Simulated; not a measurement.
## AlN (F-43m): largest Born charge in size, a third of the trace against strain, fitted and tested on a withheld row

System: AlN (F-43m), 1 N and 1 Al in the cell. From the study “AlN (F-43m): modes against biaxial strain in the (001) plane”.

Method: DFT LDA, scalar-relativistic, plane waves, PAW; PAW set soft_1. Settings shared by all rows: cutoff 420 eV. The PAW files were made for PBE; the program adapts parts of them to the functional of the run, but their partial waves stay those of PBE, an approximation that was not tested in this session. Only the zone centre was solved, so an instability at another wavevector cannot show here.

Stress is positive in compression; energies are extrapolated to zero smearing, and E0 is that at rest; the axis is the normal of the plane; the edges not held and the atoms are relaxed in each cell.

Computed values, one withheld:

```csv
strain (%),"largest Born charge in size, a third of the trace (e)"
-4,2.5531
-3,?
-2,2.5456
-1,2.5441
0,2.5444
1,2.5465
2,2.5508
3,2.5574
4,2.5665
```

**Question.** Choose a law, fit it, and give the withheld largest Born charge in size, a third of the trace (strain = -3 %).

**Law.** No simple law fixes how Z* follows the strain; it is smooth while the state stays the same, so a cubic is fitted. In symbols, Z* = c0 + c1 x + c2 x² + c3 x³, x in %, with largest Born charge in size, a third of the trace in e.

**Fit.** Least squares on 8 rows gives c0 = 2.54435, c1 = 0.0011724, c2 = 9.6527e-4 and c3 = 3.1406e-5.

```csv
strain (%),computed,fit,computed − fit
-4,2.5531,2.55309,0.00001
-2,2.5456,2.54562,-0.00002
-1,2.5441,2.54411,-0.00001
0,2.5444,2.54435,0.00005
1,2.5465,2.54652,-0.00002
2,2.5508,2.55081,-0.00001
3,2.5574,2.55740,0.00000
4,2.5665,2.56649,0.00001
```

At zero strain Z* changes by 0.0461 % for each percent of strain.

**Prediction.** At strain = -3 % the law predicts 2.54867 e. The computed value is 2.5486 e, within one unit of its last digit of the prediction. The row lies between fitted rows, so this is an interpolation. The miss is of the size of the rounding of the printed values.

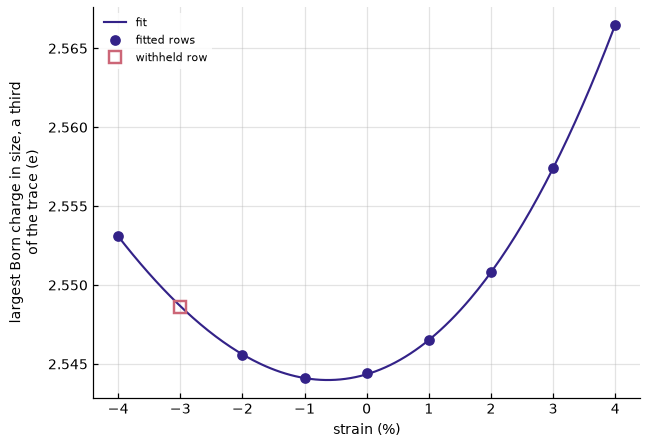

The rows, the fitted law and the withheld row.

Wall times in the study that this comes from, which may hold more runs than are used here (LDA, AlN, 2 atoms, cutoff 420 eV), all on 4 threads of Intel Xeon Platinum 8559C (Emerald Rapids), shared host:

| run | k-mesh | runs | wall time |
| --- | --- | --- | --- |
| cell relaxation | 10×10×10 | 1 | 0.99 s |
| cell relaxation | 12×12×12 | 9 | 1.1 to 3.9 s each |
| DFPT phonons | 12×12×12 | 9 | 3.4 to 15 s each |

[Logs are printed without paths, hosts, clocks, repeated set-up lines and the standing remarks that a program may print on its own settings, such as how far it seeks lower states.]

[Hosts, paths, dates, database ids (printed as entryN), source tags and the programs' standing remarks are cut or masked in the printed files.]
